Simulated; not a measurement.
# AlPH₄ (triplet): PBE, revPBE, r2SCAN, PBE0, B3LYP, r2SCAN0 over vertical spin and charge gaps and displaced geometries, cc-pVDZ, part 2 of 3

Gaussian basis; cc-pVDZ, all electrons in the functionals. Earlier steps stand in the parts before.

### Step 17. r2SCAN, displaced geometry v1

Contents of in.yaml:

```yaml
crystal:
  periodic: [false, false, false]
  atoms:
    - {symbol: Al, position_ang: [0.038279, -0.091360, 1.322886]}
    - {symbol: P, position_ang: [0.058252, 0.093658, -1.124389]}
    - {symbol: H, position_ang: [-1.162087, -0.852235, 0.512706]}
    - {symbol: H, position_ang: [-0.432239, 1.282370, 1.955119]}
    - {symbol: H, position_ang: [0.052051, -1.219787, -1.670433]}
    - {symbol: H, position_ang: [-1.272471, 0.357175, -1.657506]}
basis:
  gaussian: {orbitals: cc-pVDZ}
magnetization: {spin_polarized: true, initial_magnetization: 2}
hamiltonian: {xc: {name: r2SCAN}}
```

Launch:

```bash
$ dft run in.yaml --threads 1 --pin off --events-out ev --progress --plain --max-ram 2393MiB
```

Log, shortened:

```text
Functional definition: r2SCAN
  name "r2SCAN"
  cite "Furness, Kaplan, Ning, Perdew & Sun, J. Phys. Chem. Lett. 11, 8208 (2020) doi:10.1021/acs.jpclett.0c02405"
  cite "Furness, Kaplan, Ning, Perdew & Sun, J. Phys. Chem. Lett. 11, 9248 (2020) doi:10.1021/acs.jpclett.0c03077"
  parent r2scan
[...]
747 factors; their error is unknown
[...]
mean field -15946.46704455 eV, -586.0218549836 hartree, gradient 4.8e-5 eV, S^2 2.007654; 0 other end points of the search recorded, 0 dependent functions left out
reference -15946.46705878 eV, -586.0218555066 hartree; 17, 15 occupied and 39, 41 virtual orbitals, 747 factors
Total energy: -15946.46705878 eV, -586.0218555066 hartree
```

Run time: 4 s. Hardware: 1 thread of Arm Neoverse V2, shared host.

From the report: ⟨S²⟩ of the determinant 2.008 (pure triplet: 2.00).

From charge 0, triplet: +0.038 eV.

### Step 18. r2SCAN, displaced geometry v2

Contents of in.yaml:

```yaml
crystal:
  periodic: [false, false, false]
  atoms:
    - {symbol: Al, position_ang: [0.120823, -0.098999, 1.310334]}
    - {symbol: P, position_ang: [-0.023245, 0.110535, -1.114195]}
    - {symbol: H, position_ang: [-1.214928, -0.927092, 0.557333]}
    - {symbol: H, position_ang: [-0.299194, 1.215058, 1.988158]}
    - {symbol: H, position_ang: [0.124422, -1.322412, -1.688788]}
    - {symbol: H, position_ang: [-1.130281, 0.287833, -1.694079]}
basis:
  gaussian: {orbitals: cc-pVDZ}
magnetization: {spin_polarized: true, initial_magnetization: 2}
hamiltonian: {xc: {name: r2SCAN}}
output: {forces: true}
```

The command is unchanged.

Log:

```text
Functional definition: r2SCAN
  name "r2SCAN"
  cite "Furness, Kaplan, Ning, Perdew & Sun, J. Phys. Chem. Lett. 11, 8208 (2020) doi:10.1021/acs.jpclett.0c02405"
  cite "Furness, Kaplan, Ning, Perdew & Sun, J. Phys. Chem. Lett. 11, 9248 (2020) doi:10.1021/acs.jpclett.0c03077"
  parent r2scan
  parameter k0 = 0.174
  parameter k1 = 0.065
  parameter a1 = 4.9479
  exchange = r2scan_x(k0 = k0, k1 = k1, a1 = a1)
  correlation = r2scan_c
747 factors; their error is unknown
mean field evaluation 1: about -15945.0403 eV, gradient 9.5e0 eV
mean field evaluation 2: about -15945.3988 eV, gradient 7.3e0 eV
mean field evaluation 4: about -15945.9269 eV, gradient 4.3e-1 eV
mean field evaluation 8: about -15945.8963 eV, gradient 9.6e-2 eV
mean field evaluation 16: about -15945.8964 eV, gradient 8.9e-5 eV
mean field -15945.89638310 eV, -586.0008835623 hartree, gradient 8.9e-5 eV, S^2 2.007856; 0 other end points of the search recorded, 0 dependent functions left out
the calculation of the forces begins
reference -15945.89639740 eV, -586.0008840878 hartree; 17, 15 occupied and 39, 41 virtual orbitals, 747 factors
Total energy: -15945.89639740 eV, -586.0008840878 hartree
Atom 0 at     0.120823    -0.098999     1.310334 Å, force    -0.256399    -1.003666    -0.551206 eV/Å
Atom 1 at    -0.023245     0.110535    -1.114195 Å, force     5.053001    -2.628983     1.115318 eV/Å
Atom 2 at    -1.214928    -0.927092     0.557333 Å, force     0.257798     0.166178     0.314337 eV/Å
Atom 3 at    -0.299194     1.215058     1.988158 Å, force    -0.228079     0.773506     0.417143 eV/Å
Atom 4 at     0.124422    -1.322412    -1.688788 Å, force    -0.015990     1.786591     0.825018 eV/Å
Atom 5 at    -1.130281     0.287833    -1.694079 Å, force    -4.810331     0.906373    -2.120611 eV/Å
Dipole moment:    -0.026119    -0.067694    -0.276466 e Å
```

Wall time 4.5 s (1 thread of Arm Neoverse V2, shared host).

From the report: ⟨S²⟩ of the determinant 2.008 (pure triplet: 2.00).

From charge 0, triplet: +0.608 eV.

### Step 19. PBE0, charge 0, triplet

Contents of in.yaml:

```yaml
crystal:
  periodic: [false, false, false]
  atoms:
    - {symbol: Al, position_ang: [0.035572, -0.099368, 1.314200]}
    - {symbol: P, position_ang: [0.056378, 0.101792, -1.121922]}
    - {symbol: H, position_ang: [-1.211925, -0.903411, 0.557786]}
    - {symbol: H, position_ang: [-0.379300, 1.294008, 1.970397]}
    - {symbol: H, position_ang: [0.147375, -1.224328, -1.603666]}
    - {symbol: H, position_ang: [-1.240858, 0.365653, -1.627923]}
basis:
  gaussian: {orbitals: cc-pVDZ}
magnetization: {spin_polarized: true, initial_magnetization: 2}
hamiltonian: {xc: {name: PBE0}}
output: {orbitals: {seedname: orbitals}}
```

The command is unchanged.

Log, shortened:

```text
Functional definition: PBE0
  name "PBE0"
  cite "Adamo & Barone, J. Chem. Phys. 110, 6158 (1999) doi:10.1063/1.478522"
  cite "Perdew, Burke & Ernzerhof, Phys. Rev. Lett. 77, 3865 (1996) doi:10.1103/PhysRevLett.77.3865"
  parent pbe
[...]
545 factors; integrals over basis functions are off by at most 1.3e-3 eV
[...]
mean field -15941.22661157 eV, -585.8292726238 hartree, gradient 8.3e-5 eV, S^2 2.006345; 0 other end points of the search recorded, 0 dependent functions left out
reference -15941.22664069 eV, -585.8292736939 hartree; 17, 15 occupied and 39, 41 virtual orbitals, 545 factors
Total energy: -15941.22664069 eV, -585.8292736939 hartree
```

It took 2.1 s on 1 thread of Arm Neoverse V2, shared host.

From the report: ⟨S²⟩ of the determinant 2.006 (pure triplet: 2.00).

Orbitals, density, ELF and potential are computed afterwards from the orbital file.

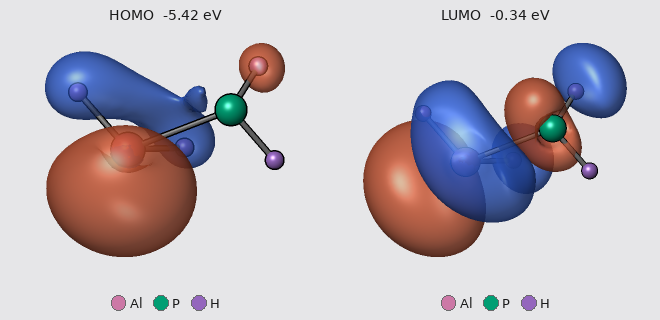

Frontier orbitals at PBE0/cc-pVDZ (alpha spin); each surface holds 70 % of the orbital's density, blue and red mark the sign.

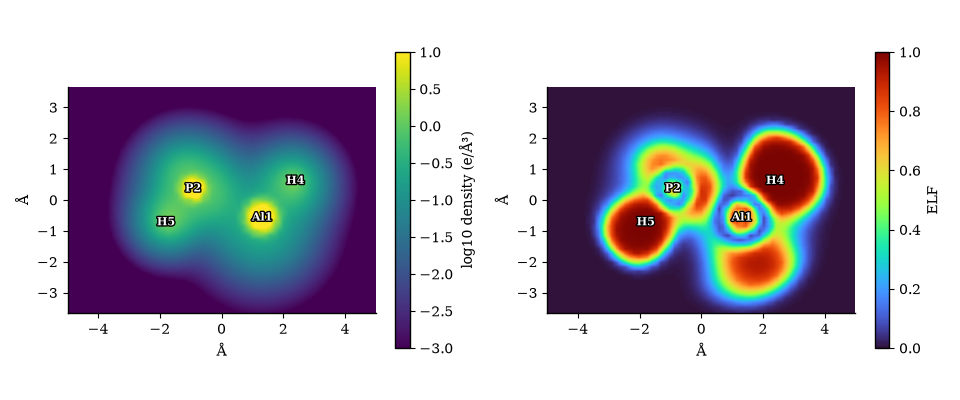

Density (left) and ELF (right) in a plane through or near 4 of the atoms.

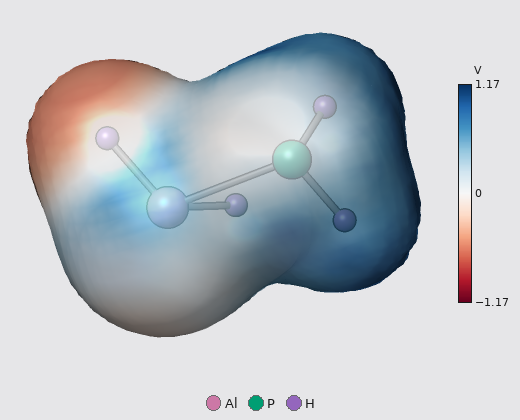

The potential that a unit positive charge feels on the 0.002 e/bohr³ surface, from -0.58 to 1.17 V.

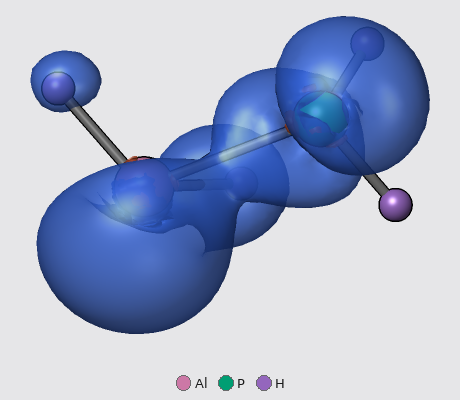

Spin density at ±0.04 e/Å³ (alpha excess blue, beta excess red).

### Step 20. PBE0, charge 0, singlet

Edit in.yaml of step 19 so:

```diff
@@ -11,3 +11,3 @@
   gaussian: {orbitals: cc-pVDZ}
-magnetization: {spin_polarized: true, initial_magnetization: 2}
+magnetization: {spin_polarized: true, initial_magnetization: 0}
 hamiltonian: {xc: {name: PBE0}}
```

Launched as before.

Log, shortened:

```text
Functional definition: PBE0
  name "PBE0"
  cite "Adamo & Barone, J. Chem. Phys. 110, 6158 (1999) doi:10.1063/1.478522"
  cite "Perdew, Burke & Ernzerhof, Phys. Rev. Lett. 77, 3865 (1996) doi:10.1103/PhysRevLett.77.3865"
  parent pbe
[...]
545 factors; integrals over basis functions are off by at most 1.3e-3 eV
[...]
mean field -15941.17564753 eV, -585.8273997298 hartree, gradient 2.3e-5 eV, S^2 0.939024; 5 other end points of the search recorded, 0 dependent functions left out
reference -15941.17567589 eV, -585.8274007719 hartree; 16, 16 occupied and 40, 40 virtual orbitals, 545 factors
Total energy: -15941.17567589 eV, -585.8274007719 hartree
```

Wall time 6.5 s (1 thread of Arm Neoverse V2, shared host).

From the report: ⟨S²⟩ of the determinant 0.939 (pure singlet: 0.00). The determinant of PBE0 (⟨S²⟩ 0.94) is far from a pure spin state, so its energy mixes those of several spin states; that is harmless only where they are near-degenerate.

From charge 0, triplet: +0.051 eV.

### Step 21. PBE0, charge 0, quintet

Edit in.yaml of step 20 so:

```diff
@@ -11,3 +11,3 @@
   gaussian: {orbitals: cc-pVDZ}
-magnetization: {spin_polarized: true, initial_magnetization: 0}
+magnetization: {spin_polarized: true, initial_magnetization: 4}
 hamiltonian: {xc: {name: PBE0}}
```

Launched as before.

Log, shortened:

```text
Functional definition: PBE0
  name "PBE0"
  cite "Adamo & Barone, J. Chem. Phys. 110, 6158 (1999) doi:10.1063/1.478522"
  cite "Perdew, Burke & Ernzerhof, Phys. Rev. Lett. 77, 3865 (1996) doi:10.1103/PhysRevLett.77.3865"
  parent pbe
[...]
545 factors; integrals over basis functions are off by at most 1.3e-3 eV
[...]
mean field -15934.90261513 eV, -585.5968700410 hartree, gradient 2.7e-6 eV, S^2 6.016241; 11 other end points of the search recorded, 0 dependent functions left out
reference -15934.90264643 eV, -585.5968711913 hartree; 18, 14 occupied and 38, 42 virtual orbitals, 545 factors
Total energy: -15934.90264643 eV, -585.5968711913 hartree
```

Wall time 11 s (1 thread of Arm Neoverse V2, shared host).

From the report: ⟨S²⟩ of the determinant 6.016 (pure quintet: 6.00).

From charge 0, triplet: +6.324 eV.

### Step 22. PBE0, charge 1, doublet

Edit in.yaml of step 21 so:

```diff
@@ -11,3 +11,4 @@
   gaussian: {orbitals: cc-pVDZ}
-magnetization: {spin_polarized: true, initial_magnetization: 4}
+total_charge: 1
+magnetization: {spin_polarized: true, initial_magnetization: 1}
 hamiltonian: {xc: {name: PBE0}}
```

Launched as before.

Log, shortened:

```text
Functional definition: PBE0
  name "PBE0"
  cite "Adamo & Barone, J. Chem. Phys. 110, 6158 (1999) doi:10.1063/1.478522"
  cite "Perdew, Burke & Ernzerhof, Phys. Rev. Lett. 77, 3865 (1996) doi:10.1103/PhysRevLett.77.3865"
  parent pbe
[...]
545 factors; integrals over basis functions are off by at most 1.3e-3 eV
[...]
mean field -15933.70881749 eV, -585.5529987870 hartree, gradient 6.8e-5 eV, S^2 0.756065; 2 other end points of the search recorded, 0 dependent functions left out
reference -15933.70884722 eV, -585.5529998795 hartree; 16, 15 occupied and 40, 41 virtual orbitals, 545 factors
Total energy: -15933.70884722 eV, -585.5529998795 hartree
```

It took 2.6 s on 1 thread of Arm Neoverse V2, shared host.

From the report: ⟨S²⟩ of the determinant 0.756 (pure doublet: 0.75).

From charge 0, triplet: +7.518 eV.

The fields below are evaluated on a grid from the run's orbitals.

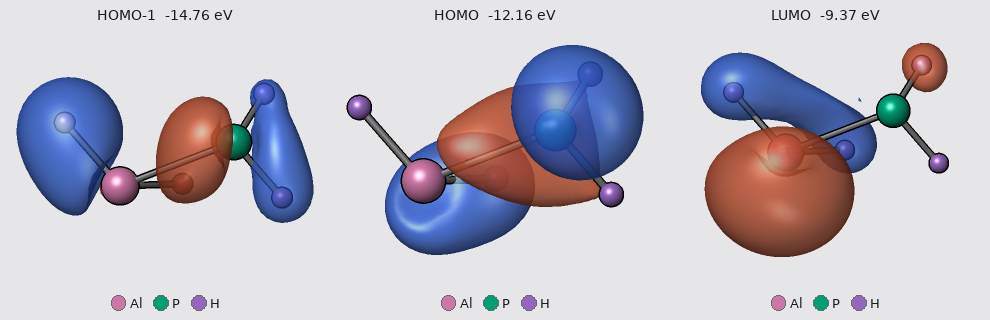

PBE0/cc-pVDZ orbitals (alpha spin) near the gap, drawn at the value that encloses 70 % of each; the two colours are the two signs.

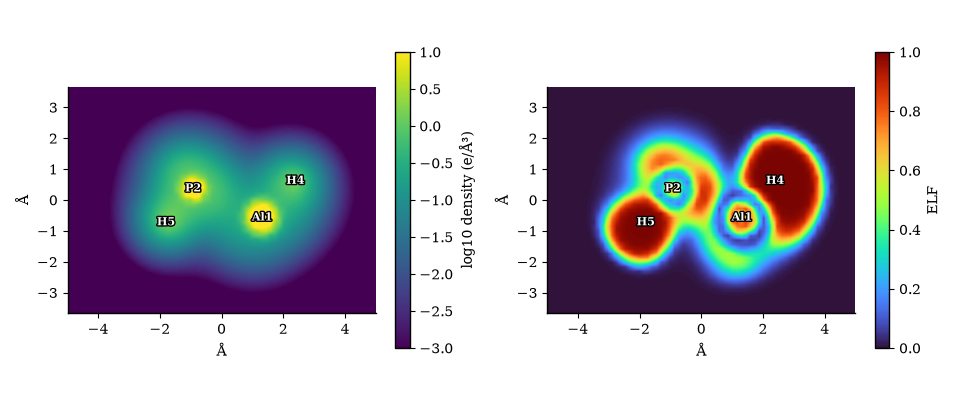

Density (left) and ELF (right) in a plane through or near 4 of the atoms.

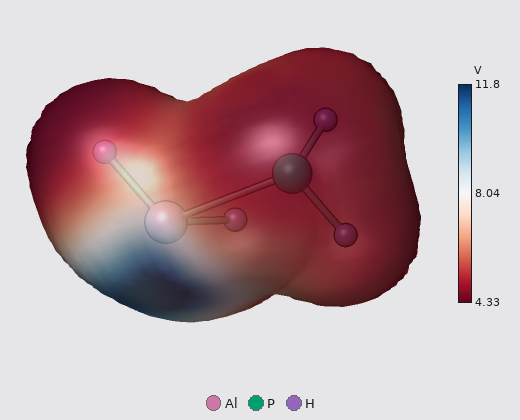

Electrostatic potential on the surface of density 0.002 e/bohr³; red is low, blue high. It runs from 4.33 to 11.76 V.

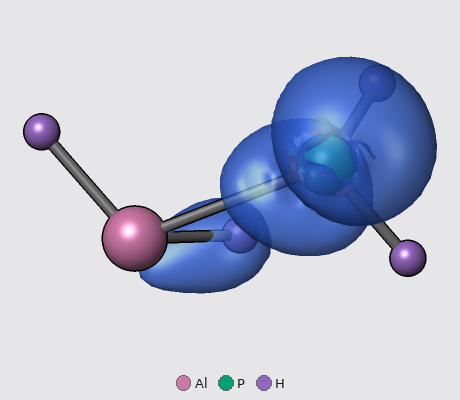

Spin density at ±0.05 e/Å³ (alpha excess blue, beta excess red).

### Step 23. PBE0, charge 1, quartet

Edit in.yaml of step 22 so:

```diff
@@ -12,4 +12,4 @@
 total_charge: 1
-magnetization: {spin_polarized: true, initial_magnetization: 1}
+magnetization: {spin_polarized: true, initial_magnetization: 3}
 hamiltonian: {xc: {name: PBE0}}
-output: {orbitals: {seedname: orbitals}}
+output: {forces: true, orbitals: {seedname: orbitals}}
```

Same command.

Log:

```text
Functional definition: PBE0
  name "PBE0"
  cite "Adamo & Barone, J. Chem. Phys. 110, 6158 (1999) doi:10.1063/1.478522"
  cite "Perdew, Burke & Ernzerhof, Phys. Rev. Lett. 77, 3865 (1996) doi:10.1103/PhysRevLett.77.3865"
  parent pbe
  parameter a = 0.25
  parameter kappa = 0.804
  parameter beta = 0.06672455060314922
  exchange = (1 - a)*pbe_x(kappa = kappa, mu = beta*pi^2/3) + a*exact_x
  correlation = pbe_c(beta = beta)
545 factors; integrals over basis functions are off by at most 1.3e-3 eV
mean field evaluation 1: about -15927.8926 eV, gradient 1.6e1 eV
mean field evaluation 2: about -15923.8745 eV, gradient 2.5e1 eV
mean field evaluation 4: about -15930.5258 eV, gradient 1.6e0 eV
mean field evaluation 8: about -15930.6979 eV, gradient 8.0e-1 eV
mean field evaluation 16: about -15930.7231 eV, gradient 3.2e-3 eV
mean field evaluation 32: about -15930.6778 eV, gradient 1.9e0 eV
mean field -15930.72312334 eV, -585.4432765507 hartree, gradient 3.3e-5 eV, S^2 3.763838; 2 other end points of the search recorded, 0 dependent functions left out
the calculation of the forces begins
reference -15930.72315429 eV, -585.4432776880 hartree; 17, 14 occupied and 39, 42 virtual orbitals, 545 factors
Total energy: -15930.72315429 eV, -585.4432776880 hartree
Atom 0 at     0.035572    -0.099368     1.314200 Å, force     2.183338    -0.703579     0.694384 eV/Å
Atom 1 at     0.056378     0.101792    -1.121922 Å, force     0.162955     0.186813    -0.887578 eV/Å
Atom 2 at    -1.211925    -0.903411     0.557786 Å, force    -1.567398    -0.401905     0.382120 eV/Å
Atom 3 at    -0.379300     1.294008     1.970397 Å, force    -0.928178     0.782211     0.276213 eV/Å
Atom 4 at     0.147375    -1.224328    -1.603666 Å, force     0.235995    -0.225206    -0.171363 eV/Å
Atom 5 at    -1.240858     0.365653    -1.627923 Å, force    -0.086713     0.361665    -0.293777 eV/Å
Dipole moment:    -0.239744    -0.046073     0.139757 e Å
```

It took 3.8 s on 1 thread of Arm Neoverse V2, shared host.

From the report: ⟨S²⟩ of the determinant 3.764 (pure quartet: 3.75).

From charge 0, triplet: +10.503 eV.

### Step 24. PBE0, displaced geometry v1

Contents of in.yaml:

```yaml
crystal:
  periodic: [false, false, false]
  atoms:
    - {symbol: Al, position_ang: [0.038279, -0.091360, 1.322886]}
    - {symbol: P, position_ang: [0.058252, 0.093658, -1.124389]}
    - {symbol: H, position_ang: [-1.162087, -0.852235, 0.512706]}
    - {symbol: H, position_ang: [-0.432239, 1.282370, 1.955119]}
    - {symbol: H, position_ang: [0.052051, -1.219787, -1.670433]}
    - {symbol: H, position_ang: [-1.272471, 0.357175, -1.657506]}
basis:
  gaussian: {orbitals: cc-pVDZ}
magnetization: {spin_polarized: true, initial_magnetization: 2}
hamiltonian: {xc: {name: PBE0}}
output: {orbitals: {seedname: orbitals}}
```

Launched as before.

Log, shortened:

```text
Functional definition: PBE0
  name "PBE0"
  cite "Adamo & Barone, J. Chem. Phys. 110, 6158 (1999) doi:10.1063/1.478522"
  cite "Perdew, Burke & Ernzerhof, Phys. Rev. Lett. 77, 3865 (1996) doi:10.1103/PhysRevLett.77.3865"
  parent pbe
[...]
545 factors; integrals over basis functions are off by at most 1.2e-3 eV
[...]
mean field -15941.18629485 eV, -585.8277910116 hartree, gradient 6.1e-5 eV, S^2 2.006224; 0 other end points of the search recorded, 0 dependent functions left out
reference -15941.18632372 eV, -585.8277920726 hartree; 17, 15 occupied and 39, 41 virtual orbitals, 545 factors
Total energy: -15941.18632372 eV, -585.8277920726 hartree
```

Wall time 2.1 s (1 thread of Arm Neoverse V2, shared host).

From the report: ⟨S²⟩ of the determinant 2.006 (pure triplet: 2.00).

From charge 0, triplet: +0.040 eV.

### Step 25. PBE0, displaced geometry v2

Contents of in.yaml:

```yaml
crystal:
  periodic: [false, false, false]
  atoms:
    - {symbol: Al, position_ang: [0.120823, -0.098999, 1.310334]}
    - {symbol: P, position_ang: [-0.023245, 0.110535, -1.114195]}
    - {symbol: H, position_ang: [-1.214928, -0.927092, 0.557333]}
    - {symbol: H, position_ang: [-0.299194, 1.215058, 1.988158]}
    - {symbol: H, position_ang: [0.124422, -1.322412, -1.688788]}
    - {symbol: H, position_ang: [-1.130281, 0.287833, -1.694079]}
basis:
  gaussian: {orbitals: cc-pVDZ}
magnetization: {spin_polarized: true, initial_magnetization: 2}
hamiltonian: {xc: {name: PBE0}}
output: {forces: true, orbitals: {seedname: orbitals}}
```

The command is unchanged.

Log:

```text
Functional definition: PBE0
  name "PBE0"
  cite "Adamo & Barone, J. Chem. Phys. 110, 6158 (1999) doi:10.1063/1.478522"
  cite "Perdew, Burke & Ernzerhof, Phys. Rev. Lett. 77, 3865 (1996) doi:10.1103/PhysRevLett.77.3865"
  parent pbe
  parameter a = 0.25
  parameter kappa = 0.804
  parameter beta = 0.06672455060314922
  exchange = (1 - a)*pbe_x(kappa = kappa, mu = beta*pi^2/3) + a*exact_x
  correlation = pbe_c(beta = beta)
546 factors; integrals over basis functions are off by at most 8.9e-4 eV
mean field evaluation 1: about -15939.9205 eV, gradient 7.7e0 eV
mean field evaluation 2: about -15940.3457 eV, gradient 4.4e0 eV
mean field evaluation 4: about -15940.5182 eV, gradient 8.6e-1 eV
mean field evaluation 8: about -15940.6071 eV, gradient 3.1e-2 eV
mean field evaluation 16: about -15940.6071 eV, gradient 6.4e-5 eV
mean field -15940.60708689 eV, -585.8065055118 hartree, gradient 6.4e-5 eV, S^2 2.006321; 0 other end points of the search recorded, 0 dependent functions left out
the calculation of the forces begins
reference -15940.60711608 eV, -585.8065065844 hartree; 17, 15 occupied and 39, 41 virtual orbitals, 546 factors
Total energy: -15940.60711608 eV, -585.8065065844 hartree
Atom 0 at     0.120823    -0.098999     1.310334 Å, force    -0.275779    -1.042310    -0.537967 eV/Å
Atom 1 at    -0.023245     0.110535    -1.114195 Å, force     5.076359    -2.670234     1.077299 eV/Å
Atom 2 at    -1.214928    -0.927092     0.557333 Å, force     0.283907     0.166259     0.293610 eV/Å
Atom 3 at    -0.299194     1.215058     1.988158 Å, force    -0.225807     0.806935     0.425145 eV/Å
Atom 4 at     0.124422    -1.322412    -1.688788 Å, force    -0.011934     1.813248     0.856586 eV/Å
Atom 5 at    -1.130281     0.287833    -1.694079 Å, force    -4.846746     0.926102    -2.114672 eV/Å
Dipole moment:    -0.025794    -0.057270    -0.282754 e Å
```

Run time: 2.4 s. Hardware: 1 thread of Arm Neoverse V2, shared host.

From the report: ⟨S²⟩ of the determinant 2.006 (pure triplet: 2.00).

From charge 0, triplet: +0.620 eV.

### Step 26. B3LYP, charge 0, triplet

Contents of in.yaml:

```yaml
crystal:
  periodic: [false, false, false]
  atoms:
    - {symbol: Al, position_ang: [0.035572, -0.099368, 1.314200]}
    - {symbol: P, position_ang: [0.056378, 0.101792, -1.121922]}
    - {symbol: H, position_ang: [-1.211925, -0.903411, 0.557786]}
    - {symbol: H, position_ang: [-0.379300, 1.294008, 1.970397]}
    - {symbol: H, position_ang: [0.147375, -1.224328, -1.603666]}
    - {symbol: H, position_ang: [-1.240858, 0.365653, -1.627923]}
basis:
  gaussian: {orbitals: cc-pVDZ}
magnetization: {spin_polarized: true, initial_magnetization: 2}
hamiltonian: {xc: {name: B3LYP}}
```

The command is unchanged.

Log, shortened:

```text
Functional definition: B3LYP
  name "B3LYP"
  cite "Stephens, Devlin, Chabalowski & Frisch, J. Phys. Chem. 98, 11623 (1994) doi:10.1021/j100096a001"
  cite "Becke, Phys. Rev. A 38, 3098 (1988) doi:10.1103/PhysRevA.38.3098"
  cite "Lee, Yang & Parr, Phys. Rev. B 37, 785 (1988) doi:10.1103/PhysRevB.37.785"
  cite "Vosko, Wilk & Nusair, Can. J. Phys. 58, 1200 (1980) doi:10.1139/p80-159"
[...]
545 factors; integrals over basis functions are off by at most 1.3e-3 eV
[...]
mean field -15949.10323771 eV, -586.1187332955 hartree, gradient 2.9e-5 eV, S^2 2.005036; 0 other end points of the search recorded, 0 dependent functions left out
reference -15949.10346913 eV, -586.1187417998 hartree; 17, 15 occupied and 39, 41 virtual orbitals, 545 factors
Total energy: -15949.10346913 eV, -586.1187417998 hartree
```

It took 2 s on 1 thread of Arm Neoverse V2, shared host.

From the report: ⟨S²⟩ of the determinant 2.005 (pure triplet: 2.00).

### Step 27. B3LYP, charge 0, singlet

Edit in.yaml of step 26 so:

```diff
@@ -11,3 +11,3 @@
   gaussian: {orbitals: cc-pVDZ}
-magnetization: {spin_polarized: true, initial_magnetization: 2}
+magnetization: {spin_polarized: true, initial_magnetization: 0}
 hamiltonian: {xc: {name: B3LYP}}
```

Launched as before.

Log, shortened:

```text
Functional definition: B3LYP
  name "B3LYP"
  cite "Stephens, Devlin, Chabalowski & Frisch, J. Phys. Chem. 98, 11623 (1994) doi:10.1021/j100096a001"
  cite "Becke, Phys. Rev. A 38, 3098 (1988) doi:10.1103/PhysRevA.38.3098"
  cite "Lee, Yang & Parr, Phys. Rev. B 37, 785 (1988) doi:10.1103/PhysRevB.37.785"
  cite "Vosko, Wilk & Nusair, Can. J. Phys. 58, 1200 (1980) doi:10.1139/p80-159"
[...]
545 factors; integrals over basis functions are off by at most 1.3e-3 eV
[...]
mean field -15949.07436916 eV, -586.1176723959 hartree, gradient 1.6e-5 eV, S^2 0.903625; 6 other end points of the search recorded, 0 dependent functions left out
reference -15949.07459866 eV, -586.1176808298 hartree; 16, 16 occupied and 40, 40 virtual orbitals, 545 factors
Total energy: -15949.07459866 eV, -586.1176808298 hartree
```

Run time: 5.5 s. Hardware: 1 thread of Arm Neoverse V2, shared host.

From the report: ⟨S²⟩ of the determinant 0.904 (pure singlet: 0.00). The determinant of B3LYP (⟨S²⟩ 0.90) is far from a pure spin state, so its energy mixes those of several spin states; that is harmless only where they are near-degenerate.

From charge 0, triplet: +0.029 eV.

(Continued in part 3 of 3.)
